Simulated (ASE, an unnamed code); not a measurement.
# Relaxing H20C8N2O9 (C2/c) (156 atoms), part 2 of 2

Aim: bring H20C8N2O9 (C2/c) (156 atoms) to a nearby minimum of the energy and see what moves.

unnamed code; Kohn-Sham DFT, r2SCAN+D3(BJ), PAW (set soft_2), plane waves.

The cell: 80 H, 32 C, 8 N and 36 O. The cell is under 6 Å thick along one periodic direction.

So far. Step 3 (Relaxation): The relaxation changed the energy by -20.8 meV/atom, and atoms moved by 0.072 Å r.m.s., 0.15 Å at most.

### Step 4. Structure statistics after relaxation

Density 1.35 g/cm³, 9.105 Å³ an atom.

Pair distribution functions g(r), in bins of 0.2 Å:

| r (Å) | total | H-H | H-O | H-C | H-N | O-O | O-C |
| --- | --- | --- | --- | --- | --- | --- | --- |
| 0.90 | 0.39 | 0.00 | 1.65 | 0.00 | 0.00 | 0.00 | 0.00 |
| 1.10 | 3.02 | 0.00 | 1.50 | 7.65 | 20.15 | 0.00 | 0.00 |
| 1.30 | 0.94 | 0.00 | 0.00 | 0.00 | 0.00 | 0.00 | 9.88 |
| 1.50 | 0.71 | 0.28 | 0.64 | 0.00 | 0.00 | 0.00 | 0.00 |
| 1.70 | 1.14 | 3.27 | 1.16 | 0.00 | 0.00 | 0.00 | 0.00 |
| 1.90 | 0.29 | 0.00 | 0.80 | 0.48 | 0.00 | 0.00 | 0.00 |
| 2.10 | 0.83 | 0.00 | 0.00 | 3.12 | 3.28 | 0.00 | 0.00 |
| 2.30 | 0.81 | 1.51 | 0.28 | 0.31 | 0.00 | 2.75 | 1.39 |
| 2.50 | 0.91 | 2.30 | 0.26 | 0.00 | 0.00 | 1.05 | 1.33 |
| 2.70 | 0.79 | 0.20 | 1.21 | 0.75 | 1.91 | 2.85 | 0.00 |
| 2.90 | 0.81 | 0.97 | 1.20 | 0.56 | 0.00 | 0.30 | 0.46 |
| 3.10 | 0.79 | 1.08 | 1.60 | 0.34 | 0.00 | 0.48 | 0.34 |
| 3.30 | 1.42 | 0.96 | 1.32 | 1.64 | 2.00 | 3.25 | 1.21 |
| 3.50 | 1.09 | 0.63 | 1.02 | 0.87 | 2.32 | 1.98 | 1.91 |
| 3.70 | 1.02 | 1.36 | 0.92 | 1.07 | 0.51 | 1.33 | 1.15 |
| 3.90 | 0.92 | 0.86 | 0.89 | 1.25 | 0.28 | 0.65 | 0.73 |
| 4.10 | 0.93 | 0.74 | 0.48 | 1.22 | 1.43 | 0.10 | 1.17 |
| 4.30 | 1.00 | 0.54 | 1.50 | 1.15 | 0.14 | 0.69 | 0.65 |
| 4.50 | 1.16 | 1.22 | 1.34 | 1.04 | 0.56 | 0.42 | 1.50 |
| 4.70 | 1.03 | 1.01 | 1.25 | 1.20 | 0.63 | 0.48 | 0.92 |
| 4.90 | 1.01 | 1.20 | 0.83 | 0.88 | 1.21 | 0.81 | 1.18 |
| 5.10 | 0.96 | 0.47 | 1.15 | 1.32 | 1.06 | 1.47 | 0.72 |
| 5.30 | 1.03 | 0.66 | 1.06 | 1.31 | 0.65 | 1.18 | 1.13 |
| 5.50 | 0.99 | 0.95 | 1.11 | 0.91 | 0.53 | 0.95 | 1.14 |
| 5.70 | 1.18 | 1.67 | 0.75 | 0.94 | 1.13 | 1.55 | 1.16 |
| 5.90 | 0.84 | 1.12 | 0.71 | 0.61 | 0.78 | 0.67 | 1.03 |
| 6.10 | 0.82 | 0.91 | 1.01 | 0.75 | 1.44 | 0.52 | 0.46 |
| 6.30 | 1.10 | 0.98 | 1.41 | 1.04 | 0.96 | 1.02 | 0.92 |

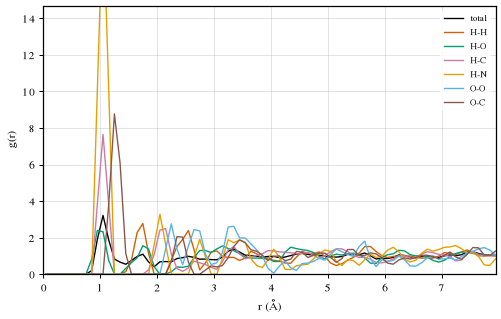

Pair distribution functions, lightly smoothed, with peaks cut at 14.

### Step 5. Single point at the relaxed geometry

One more single point at the end of the walk gives the fuller output and checks the residual forces.

The input, input.yaml:

```yaml
crystal:
  lattice:
    - [18.1163, 0.0, 0.0]
    - [0.0, 5.6775, 0.0]
    - [-2.95129, 0.0, 13.80884]
  atoms:
    - { symbol: H, position: [0.55796, 0.09007, 0.31633] }
    - { symbol: H, position: [0.44005, 0.08945, 0.18269] }
    - { symbol: H, position: [0.05861, 0.59366, 0.31581] }
    - { symbol: H, position: [0.93954, 0.5905, 0.18237] }
    - { symbol: H, position: [0.44094, 0.91247, 0.68377] }
    - { symbol: H, position: [0.55941, 0.90872, 0.81724] }
    - { symbol: H, position: [0.94165, 0.40962, 0.68339] }
    - { symbol: H, position: [0.05958, 0.40827, 0.8163] }
    - { symbol: H, position: [0.58138, 0.35062, 0.27617] }
    - { symbol: H, position: [0.4187, 0.35027, 0.2244] }
    - { symbol: H, position: [0.08192, 0.85438, 0.27567] }
    - { symbol: H, position: [0.91862, 0.85227, 0.22336] }
    - { symbol: H, position: [0.41915, 0.65165, 0.72471] }
    - { symbol: H, position: [0.58118, 0.64754, 0.77618] }
    - { symbol: H, position: [0.91902, 0.14919, 0.72417] }
    - { symbol: H, position: [0.08246, 0.14725, 0.77594] }
    - { symbol: H, position: [0.58382, 0.31213, 0.39634] }
    - { symbol: H, position: [0.41591, 0.31463, 0.10397] }
    - { symbol: H, position: [0.08317, 0.81631, 0.39559] }
    - { symbol: H, position: [0.91613, 0.8144, 0.10303] }
    - { symbol: H, position: [0.41708, 0.68842, 0.60451] }
    - { symbol: H, position: [0.58353, 0.6845, 0.89646] }
    - { symbol: H, position: [0.91747, 0.18565, 0.60406] }
    - { symbol: H, position: [0.08346, 0.18471, 0.89591] }
    - { symbol: H, position: [0.67944, 0.06928, 0.28195] }
    - { symbol: H, position: [0.31794, 0.07972, 0.21727] }
    - { symbol: H, position: [0.18124, 0.57675, 0.28375] }
    - { symbol: H, position: [0.81692, 0.58384, 0.21567] }
    - { symbol: H, position: [0.31825, 0.92339, 0.71658] }
    - { symbol: H, position: [0.68141, 0.92252, 0.78372] }
    - { symbol: H, position: [0.81897, 0.42383, 0.71566] }
    - { symbol: H, position: [0.18251, 0.42354, 0.78517] }
    [... 118 atom lines left out ...]
    - { symbol: O, position: [0.90032, 0.25725, 0.03642] }
    - { symbol: O, position: [0.09873, 0.25286, 0.4624] }
    - { symbol: O, position: [0.99966, 0.37931, 0.24969] }
    - { symbol: O, position: [0.49937, 0.87683, 0.24994] }
    - { symbol: O, position: [0.00101, 0.62208, 0.75062] }
    - { symbol: O, position: [0.50086, 0.12352, 0.7513] }
kpoints:
  mp_grid: { grid: [1, 2, 1] }
hamiltonian:
  xc: r2scan
  dispersion: d3bj
scf:
  occupations: { method: fixed }
output:
  forces: true
  stress: true
  populations: intrinsic
  dos:
    method: { smearing: { sigma: 0.08 } }
    de: 0.1
    projected: { site_lists: { C: [C], H: [H], "N": ["N"], O: [O] } }
  eigenvalues: true
  write_density: true
  write_potential: true
  volumetric_format: npy
  elf: true
```

Launch:

```
$ dft run input.yaml --threads 4 --pin off --max-ram 8192MiB --backend cpu --events-out ev --progress --plain --runs-dir out
```

Numbers of over 12 decimals in the logs are rounded to 6 here.

What it wrote:

```text
[...]
Crystal: 156 atoms, lattice volume = 1420.312 Å³
Basis set: ecut = 500 eV, 36067 PW (Γ), exchange–correlation on 540×180×432 points (64 copies of the dense FFT grid, shifted against one another)
Bands: 388, of which v1, the nominal top of the filled ones, is band 232 counted from 1 (231 counted from 0)
Symmetry: 1 space group operations
[...]
k-points: 2
[...]
SCF iter   1: F=—  HF=-32892.056188 eV  |F-HF|=—  |Δ(HF+E_count)|=         —  Δρ=7.89e-3  dr2=8.37e-1  dr2_τ=1.28e1  ethr=1.77e-3  ⟨swp⟩=5.0  Hψ=2732  notcnv=0  defer=301
[...]
SCF iter  10: F=-32890.576360 eV  HF=-32890.576360 eV  |F-HF|=4.61e-8  |Δ(HF+E_count)|=   1.89e-7  Δρ=1.55e-6  dr2=3.37e-8  dr2_τ=4.40e-9  ethr=2.16e-11  ⟨swp⟩=20.5  Hψ=7826  notcnv=0
SCF 1 converged in 10 iterations: F = -32890.576360 eV  dr2 = 3.37e-8
[...]
SCF converged after 10 iterations
Free energy (F): -32890.576360 eV
[...]
Internal energy: -32890.576360 eV  (E = F + TS)
E sigma→0 (E₀):  -32890.576360 eV
Fermi energy:    -0.306692 eV
[...]
--- Forces (eV/Å), atoms counted from 1 ---
  atom   1  H     -0.00445891     0.00735723     0.00265347
  atom   2  H     -0.01340302    -0.00295991     0.00055548
  atom   3  H     -0.00424993    -0.00804318    -0.00513925
  atom   4  H     -0.00529439    -0.01615583     0.01037416
  atom   5  H     -0.01401760     0.01270705     0.00419180
  atom   6  H     -0.00195908    -0.00215701    -0.00041084
  atom   7  H     -0.00148608     0.00640138    -0.00179971
  atom   8  H     -0.01114450    -0.00618964    -0.00090795
  atom   9  H      0.00740203    -0.01507982     0.01348791
  atom  10  H      0.00029212    -0.00375970    -0.01298175
  atom  11  H      0.00387120    -0.01567871     0.01499204
  atom  12  H     -0.00466934    -0.00806353    -0.00818688
  atom  13  H     -0.00466635     0.00613080    -0.01432080
  atom  14  H      0.00849799     0.01426230     0.01893921
[...]
atom 155  O      0.00118395     0.01058243     0.00528328
  atom 156  O     -0.00531512     0.00501621    -0.00660451
  max |Σ_I F_I| component: 4.85e-5 eV/Å
--- Stress (GPa, compression-positive) ---
       -0.315103       0.014458       0.029543
        0.014458      -0.600060      -0.015885
        0.029546      -0.015885      -0.433120
  P = ⅓ Tr σ = -0.4494 GPa (-4.494 kbar)
--- Band table (eV) ---
[...]
--- intrinsic populations: 156 sites ---
  site symbol       q [e]
     0      H      0.6614
     1      H      0.6604
     2      H      0.6612
[...]
155      O      6.7706
  spilling = -0.000000 (of n_electrons = 464.000000)
```

The job ended after 2.1 min (4 threads of Arm Neoverse V1, shared host; peak memory 5.7 GiB).

Numbers from this run:

| Property | Result |
| --- | --- |
| free energy | -32890.5764 eV |
| free energy per atom | -210.8370 eV/atom |
| SCF cycles | 10 |
| pressure | -0.4494 GPa |
| r.m.s. force component | 0.01201 eV/Å |
| longest force | 0.04901 eV/Å |
| Fermi energy | -0.3067 eV |
| gap (highest filled to lowest empty level) | 3.89 eV |

Intrinsic-atomic-orbital charges by element:

| element | coordination | atoms | mean charge (e) | spread | least | most |
| --- | --- | --- | --- | --- | --- | --- |
| C | all | 32 | 0.065 | 0.446 | -0.529 | 0.497 |
| H | all | 80 | 0.269 | 0.0858 | 0.176 | 0.384 |
| N | all | 8 | -0.449 | 3.0e-4 | -0.449 | -0.448 |
| O | all | 36 | -0.556 | 0.0782 | -0.771 | -0.502 |

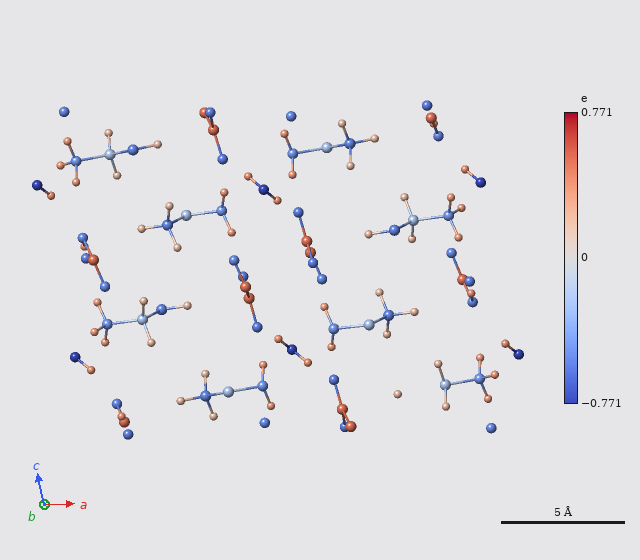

Atoms coloured by intrinsic-atomic-orbital charge. Drawn is a slice 4 Å thick, seen along the normal of the ac plane. Bonds to atoms that aren't drawn are left out.

Density of states as counts of states in windows of 1 eV (from the Fermi level), total and the larger projections:

| from (eV) | to (eV) | total | O p | C p | H s | N p |
| --- | --- | --- | --- | --- | --- | --- |
| -10 | -9 | 2.5 | 1.3 | 0.3 | 0.4 | 0.1 |
| -9 | -8 | 22.5 | 5.6 | 3.3 | 4.8 | 7.1 |
| -8 | -7 | 31.2 | 10.0 | 4.3 | 6.4 | 8.4 |
| -7 | -6 | 37.6 | 18.5 | 9.1 | 2.3 | 2.1 |
| -6 | -5 | 44.3 | 16.6 | 14.3 | 4.2 | 5.3 |
| -5 | -4 | 38.4 | 17.5 | 12.5 | 4.6 | 2.0 |
| -4 | -3 | 43.9 | 13.0 | 17.8 | 8.7 | 2.2 |
| -3 | -2 | 23.7 | 6.8 | 8.3 | 6.9 | 0.9 |
| -2 | -1 | 60.0 | 55.3 | 1.9 | 0.6 | 1.0 |
| -1 | 0 | 22.5 | 20.2 | 1.0 | 0.2 | 0.3 |
| 0 | 1 | 1.5 | 1.3 | 0.1 | 0.0 | 0.0 |
| 1 | 3 | 0.0 | 0.0 | 0.0 | 0.0 | 0.0 |
| 3 | 4 | 9.3 | 4.4 | 4.3 | 0.1 | 0.0 |
| 4 | 5 | 6.7 | 3.3 | 3.1 | 0.0 | 0.0 |

The curve was stored every 0.100 eV, coarse against its broadening of 0.08 eV, so these counts are rough.

With fixed occupations the program's Fermi level is the highest filled level; weight inside the gap is the broadening of levels at its edges.

Between -24 and -10 eV lie 136 more states.

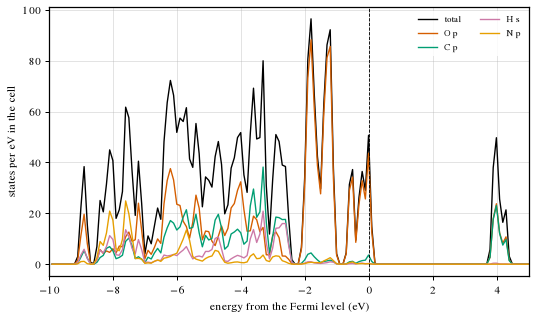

Total and projected density of states, with the broadening of the input.

The levels nearest the highest filled one (over half full), pooled over k-points and spins:

| level less the highest filled one (eV) | occupation |
| --- | --- |
| -0.0193 | 2 |
| -0.0149 | 2 |
| -0.0075 | 2 |
| -0.0064 | 2 |
| -0.0014 | 2 |
| 0 | 2 |
| 3.89 | 0 |
| 3.90 | 0 |
| 3.92 | 0 |
| 3.92 | 0 |
| 3.92 | 0 |
| 3.94 | 0 |

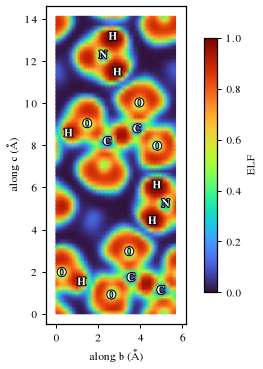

ELF in the bc plane at fractional x = 0.085, with atoms of H and C and N and O within 0.2 Å of it. It is the smooth field of the valence electrons, not physical close to the nuclei. The map starts off the cell's origin, so that atoms lie inside it.

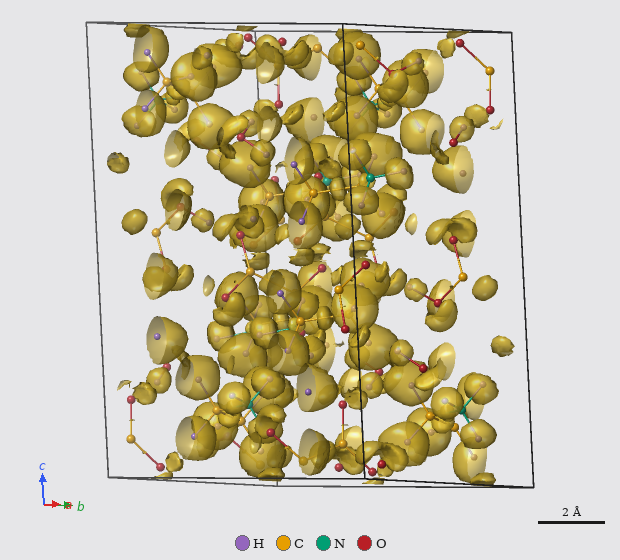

Surface of ELF = 0.85. Bonds to atoms that aren't drawn are left out.

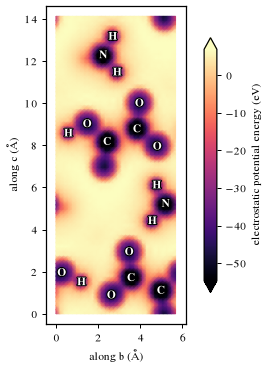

Electrostatic potential energy in the bc plane at fractional x = 0.085, with atoms of H and C and N and O within 0.2 Å of it. With pseudopotentials it is smooth inside the atoms' cores, unlike the true potential. The map starts off the cell's origin, so that atoms lie inside it.

Mean intrinsic-atomic-orbital charges: C +0.07, H +0.27, N -0.45, O -0.56 e.

Local excerpt of 13 atoms (numbers count through the whole input) about N116, one of the 8 N atoms; x, y, z are measured from there.

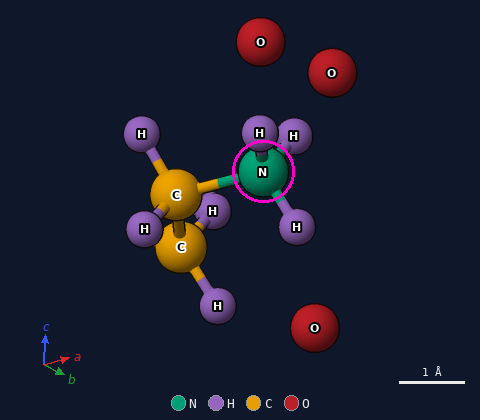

The atoms of the table, within 2.8 Å (arrows a, b, c point along x, y, z); some may hide others; the central atom is ringed.

| atom | x | y | z | distance (Å) | intrinsic-atomic-orbital charge (e) |
| --- | --- | --- | --- | --- | --- |
| N116 | 0.00 | 0.00 | 0.00 | 0.00 | -0.45 |
| H20 | 0.38 | 0.43 | -0.86 | 1.03 | 0.34 |
| H12 | 0.07 | 0.65 | 0.80 | 1.03 | 0.33 |
| H4 | 0.57 | -0.84 | 0.24 | 1.04 | 0.34 |
| C84 | -1.43 | -0.37 | -0.21 | 1.49 | -0.20 |
| H28 | -1.75 | -0.88 | 0.70 | 2.08 | 0.18 |
| H36 | -1.45 | -1.08 | -1.03 | 2.08 | 0.20 |
| C92 | -2.26 | 0.86 | -0.49 | 2.47 | -0.53 |
| H52 | -1.89 | 1.39 | -1.37 | 2.72 | 0.18 |
| H60 | -2.22 | 1.56 | 0.35 | 2.74 | 0.18 |
| O153 | 1.46 | -2.04 | 1.17 | 2.76 | -0.77 |
| O143 | 0.84 | 0.42 | -2.66 | 2.82 | -0.55 |
| O132 | -0.07 | 1.69 | 2.26 | 2.83 | -0.55 |

### Step 6. Results

```json
{
 "energy change in the relaxation": "-20.76 meV/atom",
 "r.m.s. displacement": "0.072 Å",
 "largest displacement": "0.149 Å",
 "free energy per atom": "-210.8370 eV/atom",
 "density": "1.348 g/cm³",
 "pressure": "-0.4494 GPa",
 "r.m.s. force component": "0.01201 eV/Å",
 "gap (highest filled to lowest empty level)": "3.89 eV",
 "wall time of the 3 DFT runs": "8.7 min"
}
```

Relaxation lowers the energy by 20.8 meV/atom and moves atoms by 0.072 Å r.m.s.; the r.m.s. force component goes from 1.00 to 0.012 eV/Å, the pressure goes from 0.87 to -0.45 GPa, and the gap from 3.62 to 3.89 eV. From the first step to the last the energy fell by 3.239 eV, and the largest move was 0.15 Å (H33, with 1 other atom within 2 % of it). The highest filled and lowest empty levels differ by 3.89 eV on the run's k-points; the mesh holds the band edges only if they fold onto it, so the gap at this level can be narrower or closed, while semilocal functionals tend to narrow gaps against experiment.

[Logs are printed without paths, hosts, clocks, repeated set-up lines and the standing remarks that a program may print on its own settings, such as how far it seeks lower states.]

[Hosts, paths, dates, database ids (printed as entryN), source tags and the programs' standing remarks are cut or masked in the printed files.]
